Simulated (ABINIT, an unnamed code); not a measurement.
# RbHO (P2_1/m): Bethe-Salpeter spectra with ABINIT, part 3 of 3

Aim: follow the lowest exciton of RbHO (P2_1/m) as the mesh is refined.

ABINIT 10.8.3 and the unnamed code; LDA and many-body steps on it, plane waves. Known limits of the many-body steps: not at the basis limit; no spin-orbit coupling; coarse k mesh; bindings not settled in the k mesh.

So far. Step 12 (Empty states on the mesh, 4×4×4 mesh, 34 bands): On this mesh the gap is 3.185 eV.

## Step 13: Denser, shifted k mesh (4×4×4)

This step: Bethe-Salpeter equation on LDA with a scissors shift, plane waves, norm-conserving pseudopotentials.

Input file run.abi:

```
acell 3*1.0 Angstrom
rprim 
  4.172359117500 0.000000000000 0.000000000000
  0.000000000000 4.156202050000 0.000000000000
  -1.455681873500 0.000000000000 5.771725941300
ntypat 3
znucl 37 1 8
natom 6
typat 1 1 2 2 3 3
xred 
  0.173336760000 0.250000000000 0.288281310000
  0.826663240000 0.750000000000 0.711718690000
  0.477848900000 0.250000000000 0.922349690000
  0.522151100000 0.750000000000 0.077650310000
  0.329041530000 0.250000000000 0.769892590000
  0.670958470000 0.750000000000 0.230107410000
pp_dirpath "pseudos"
pseudos "Rb.upf, H.upf, O.upf"
ecut 36
ngkpt 4 4 4
nshiftk 1
shiftk 0.11 0.21 0.31
kptopt 3
chksymbreak 0
istwfk *1
occopt 1
irdwfk 1
optdriver 99
bs_calctype 1
mbpt_sciss 2.513 eV
bs_loband 11
nband 22
bs_exchange_term 1
bs_coulomb_term 21
bs_coupling 0
bs_algorithm 2
bs_freq_mesh 0 12 0.1 eV
zcut 0.15 eV
ecuteps 3
ecutwfn 18
inclvkb 2
mdf_epsinf 2.56
irdden 1
bs_haydock_niter 300
bs_haydock_tol -0.02 0
indata_prefix "in"
outdata_prefix "out"
tmpdata_prefix "tmp"
```

The run is started by

```sh
> OMP_NUM_THREADS=1 mpirun -n 4 abinit run.abi > log
```

Numbers of over 12 decimals in the logs are rounded to 6 here.

Output:

```text
.Version 10.8.3 of ABINIT. v10.8.2 released Aug 2026.

 Symmetries : space group P2_1/m (# 11); Bravais mP (primitive monocl.)
[... echo of the input left out ...]
== DATASET  1 ==================================================================
-   mpi_nproc: 4, omp_nthreads: 1 (-1 if OMP is not activated)

--- !DatasetInfo
iteration_state: {dtset: 1, }
dimensions: {natom: 6, nkpt: 64, mband: 22, nsppol: 1, nspinor: 1, nspden: 1, mpw: 2482, }
cutoff_energies: {ecut:  18.0, pawecutdg:  -1.0, }
[...]
0.1000   1.7807   0.0006   1.5640   0.0002   1.7374   0.0005
   0.2000   1.7814   0.0013   1.5642   0.0004   1.7380   0.0011
[...]
0.8000   1.7946   0.0055   1.5684   0.0017   1.7487   0.0044
   0.9000   1.7985   0.0062   1.5696   0.0019   1.7519   0.0050

== END DATASET(S) ==============================================================
================================================================================

 -outvars: echo values of variables after computation  --------
           etotal      0.0000000000E+00
            nband          22
             nkpt          64
          spgroup          11
 [... the other variables as echoed above ...]

 Calculation completed.
```

This step gave:

```yaml
direct_gap_of_the_transition_levels: 5.754 eV
transitions_in_the_window: 2304
coulomb_term_of_one_mesh_cell: 0.8592 eV
```

The ε₂ has structure finer than the step of the table below, so its rows give means over 0.5 eV, whole bins alone (the curve runs from 0 to 11.9 eV). Peaks (eV: height): BSE 4.60: 2.02, 6.90: 1.67, 8.20: 1.93, 10.40: 1.07; no electron-hole interaction 9.60: 1.85, 11.60: 1.33; Kohn-Sham, no shift 7.10: 1.85, 9.10: 1.34.

Mean over the three Cartesian directions of q; broadening 0.15 eV; transition window only. Limits: finite bands, cutoff and mesh; no spin-orbit coupling; coarse k mesh; exciton not shown settled in the k mesh. The ε₂ by photon energy; means over each step:

```csv
photon energy (eV),BSE,no electron-hole interaction,"Kohn-Sham, no shift"
0.5,0.00277,0.00107,0.00341
1.0,0.00581,0.00219,0.00727
1.5,0.00952,0.00342,0.0124
2.0,0.0145,0.00483,0.0205
2.5,0.0222,0.00652,0.0386
3.0,0.0357,0.00868,0.149
3.5,0.0664,0.0116,0.375
4.0,0.186,0.0160,0.398
4.5,1.27,0.0234,0.690
5.0,1.36,0.0406,0.866
5.5,0.709,0.145,1.04
6.0,0.443,0.377,1.27
6.5,0.953,0.394,1.41
7.0,1.49,0.688,1.75
7.5,1.40,0.861,1.48
8.0,1.70,1.03,0.994
8.5,1.27,1.26,1.07
9.0,0.834,1.41,1.26
9.5,0.690,1.74,0.933
10.0,0.783,1.50,0.698
10.5,0.937,0.999,0.676
11.0,0.615,1.07,0.533
11.5,0.449,1.26,0.326
```

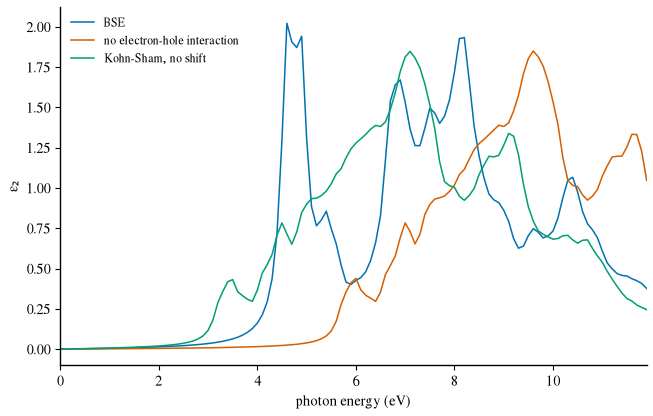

ε₂, plotted against photon energy.

## Step 14: Window without empty bands

Edit run.abi of step 13 so:

```diff
@@ -19,6 +19,6 @@
 ecut 36
-ngkpt 4 4 4
+ngkpt 2 2 2
 nshiftk 1
-shiftk 0.11 0.21 0.31
-kptopt 3
+shiftk 0 0 0
+kptopt 1
 chksymbreak 0
@@ -30,17 +30,14 @@
 mbpt_sciss 2.513 eV
-bs_loband 11
-nband 22
+bs_loband 13
+nband 16
 bs_exchange_term 1
-bs_coulomb_term 21
+bs_coulomb_term 11
 bs_coupling 0
-bs_algorithm 2
-bs_freq_mesh 0 12 0.1 eV
+bs_algorithm 1
+bs_freq_mesh 0 9 0.05 eV
 zcut 0.15 eV
-ecuteps 3
+ecuteps 3.6
 ecutwfn 18
 inclvkb 2
-mdf_epsinf 2.56
-irdden 1
-bs_haydock_niter 300
-bs_haydock_tol -0.02 0
+irdscr 1
 indata_prefix "in"
```

Output:

```text
.Version 10.8.3 of ABINIT. v10.8.2 released Aug 2026.

 Symmetries : space group P2_1/m (# 11); Bravais mP (primitive monocl.)
================================================================================
 Values of the parameters that define the memory need of the present run
     intxc =       0    ionmov =       0      iscf =       7    lmnmax =       6
     lnmax =       6     mgfft =      45  mpssoang =       3    mqgrid =    3001
     natom =       6  nloc_mem =       1    nspden =       1   nspinor =       1
    nsppol =       1      nsym =       4    n1xccc =    2501    ntypat =       3
    occopt =       1   xclevel =       1
-    mband =          16        mffmem =           1         mkmem =           2
       mpw =        2483          nfft =       46080          nkpt =           8
================================================================================
  Rough estimation (10% accuracy) of disk space for files :
================================================================================

--------------------------------------------------------------------------------
------------- Echo of variables that govern the present computation ------------
--------------------------------------------------------------------------------
 -outvars: echo values of preprocessed input variables --------
            acell      1.8897261259E+00  1.8897261259E+00  1.8897261259E+00 Bohr

     bs_algorithm           1
     bs_freq_mesh      0.00000000E+00  3.30743900E-01  1.83746611E-03 Hartree
        bs_loband          13
      chksymbreak           0
             ecut      1.80000000E+01 Hartree
          ecuteps      3.60000000E+00 Hartree
          ecutwfn      1.80000000E+01 Hartree
-          fftalg         312
           irdscr           1
[...]
12 -1012 1 -1 1180                            pspcod,pspxc,lmax,lloc,mmax
     nproj     2     1     0
  pspatm : epsatm=    0.35439867
         --- l  ekb(1:nproj) -->
[...]
1   -0.275071
 pspatm: atomic psp has been read  and splines computed

- O Generated using ONCVPSP code by D. R. Hamann
-  8.00000   6.00000  201201                  znucl, zion, pspdat
12 -1012 2 -1 926                             pspcod,pspxc,lmax,lloc,mmax
     nproj     2     2     1
  pspatm : epsatm=    6.27558587
         --- l  ekb(1:nproj) -->
             0    6.026028    0.816167
             1   -4.798959   -1.172522
             2   -1.033686
 pspatm: atomic psp has been read  and splines computed

   2.62790012E+03                                ecore*ucvol(ha*bohr**3)
--------------------------------------------------------------------------------

 ==== K-mesh for the wavefunctions ====
 Number of points in the irreducible wedge :     8
 Reduced coordinates and weights :

     1)     0.00000000E+00  0.00000000E+00  0.00000000E+00       0.12500
     2)     5.00000000E-01  0.00000000E+00  0.00000000E+00       0.12500
     3)     0.00000000E+00  5.00000000E-01  0.00000000E+00       0.12500
[...]
Together with  4 symmetry operations and time-reversal symmetry
 yields     8 points in the full Brillouin Zone.

 ==== Q-mesh for the screening function ====
 Number of points in the irreducible wedge :     8
 Reduced coordinates and weights :

[...]
7)     0.00000000E+00  5.00000000E-01  5.00000000E-01       0.12500
     8)     5.00000000E-01  5.00000000E-01  5.00000000E-01       0.12500

 Together with  4 symmetry operations and time-reversal symmetry
 yields     8 points in the full Brillouin Zone.

--- !ERROR
message: |
    BSp%nbnds cannot be smaller than homo
    while BSp%nbnds = 16 and Dtset%nelect =    32.00

--- !ERROR
message: |
    BSp%nbnds cannot be smaller than homo
    while BSp%nbnds = 16 and Dtset%nelect =    32.00

--- from the log ---
BSp%nbnds cannot be smaller than homo
    while BSp%nbnds = 16 and Dtset%nelect =    32.00
```

The run stopped with an error.

The program's words: BSp%nbnds cannot be smaller than homo while BSp%nbnds = 16 and Dtset%nelect =    32.00

The fault put into this input: window without empty bands.

## Step 15: The runs together

```csv
run,mesh,transitions,broadening (eV),direct gap (eV),lowest state (eV),binding (eV),mesh cell's term (eV),tallest peak (eV),height
excitons,2×2×2,288,0.15,5.575,3.965,1.611,1.739,4.00,3.07
triplet (no exchange term),2×2×2,96,0.15,5.575,3.917,1.658,1.739,-,-
beyond Tamm-Dancoff,2×2×2,96,0.15,5.575,3.990,1.585,1.739,4.00,2.82
model screening,2×2×2,288,0.15,5.575,-,-,1.718,4.00,3.02
"denser, shifted k mesh (4×4×2)",4×4×2,1152,0.15,5.930,-,-,1.082,4.70,2.07
"denser, shifted k mesh (4×4×4)",4×4×4,2304,0.15,5.754,-,-,0.859,4.60,2.02
```

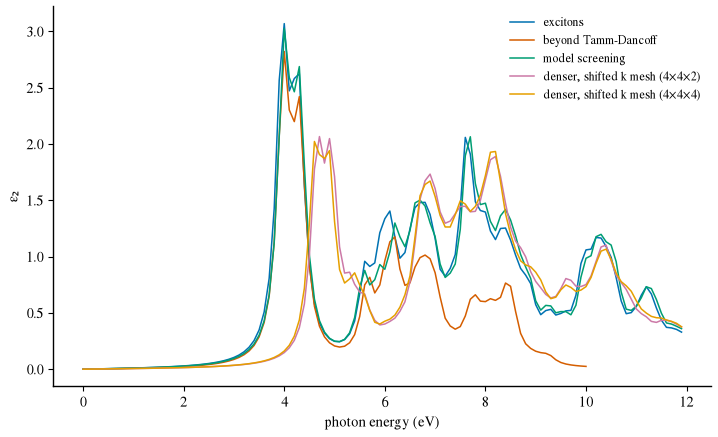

The spectra of the runs.

## Step 16: Outcome

| Item | Value |
| --- | --- |
| excitons | lowest state 3.965 eV (not settled in the k mesh) |
| triplet (no exchange term) | lowest state 3.917 eV (not settled in the k mesh) |
| beyond Tamm-Dancoff | lowest state 3.990 eV (not settled in the k mesh) |
| model screening | tallest peak 4.0 eV |
| denser, shifted k mesh (4×4×2) | tallest peak 4.7 eV |
| denser, shifted k mesh (4×4×4) | tallest peak 4.6 eV |

**Reading.** On the 2×2×2 mesh the lowest exciton lies at 3.965 eV, 1.611 eV below the direct gap; one cell of the mesh carries a screened Coulomb term of 1.74 eV by a cubic estimate, rough for this lattice, so this binding is not shown settled. Triplet (no exchange term), against «excitons (2×2×2)»: the lowest state moves by −0.048 eV (keys changed: bs_loband, nband, bs_exchange_term and bs_freq_mesh). Triplets are dark. Beyond Tamm-Dancoff, against «excitons (2×2×2)»: the lowest state moves by +0.025 eV (keys changed: bs_loband, nband, bs_coupling and bs_freq_mesh). Model screening, against «excitons (2×2×2)»: the tallest peak stays (keys changed: bs_coulomb_term, bs_algorithm, irdscr, mdf_epsinf, irdden, bs_haydock_niter and bs_haydock_tol). Denser, shifted k mesh (4×4×2), against «model screening (2×2×2)»: the tallest peak goes from 4.00 eV to 4.70 eV (keys changed: ngkpt, shiftk, kptopt and ecuteps). Denser, shifted k mesh (4×4×4), against «denser, shifted k mesh (4×4×2)»: the tallest peak goes from 4.70 eV to 4.60 eV (keys changed: ngkpt). For «beyond Tamm-Dancoff» the program prints the energy to 0.01 eV alone, so further digits and smaller shifts mean nothing. A rigid shift treats all transitions alike. In the G0W0 table the openings from the upper filled bands to the empty bands at the same k run from +2.52 to +2.82 eV (median +2.67), where the shift is +2.51 eV, so peaks stand off by such differences. Lines within a few meV of each other can be one level split by numerical noise, or distinct levels. Screening is static and electronic alone, and only transitions inside the band window count. The 2×2×2 mesh is coarse for this cell, which bears on the long-range parts of exchange and screening. The many-body steps are scalar-relativistic: spin-orbit coupling is not in them.

[Paths, hosts, dates, memory and timing lines, banners, echoed tables and standing remarks are left out of the program output.]

[Logs are printed without paths, hosts, clocks, repeated set-up lines and the standing remarks that a program may print on its own settings, such as how far it seeks lower states.]

[Runs of the session that timed out or met a known fault of the program may be left out.]

[Hosts, paths, dates, database ids (printed as entryN), source tags and the programs' standing remarks are cut or masked in the printed files.]

[G0W0 gaps are taken among the corrected bands and points alone; a level outside them can change the order at an edge.]

[Where the unnamed code stands beside ABINIT at settings called matched, ABINIT's density can come from a denser mesh and the files from another edition; pairs whose starting gaps differed by over 0.03 eV were left out, so agreement reads better than it is.]
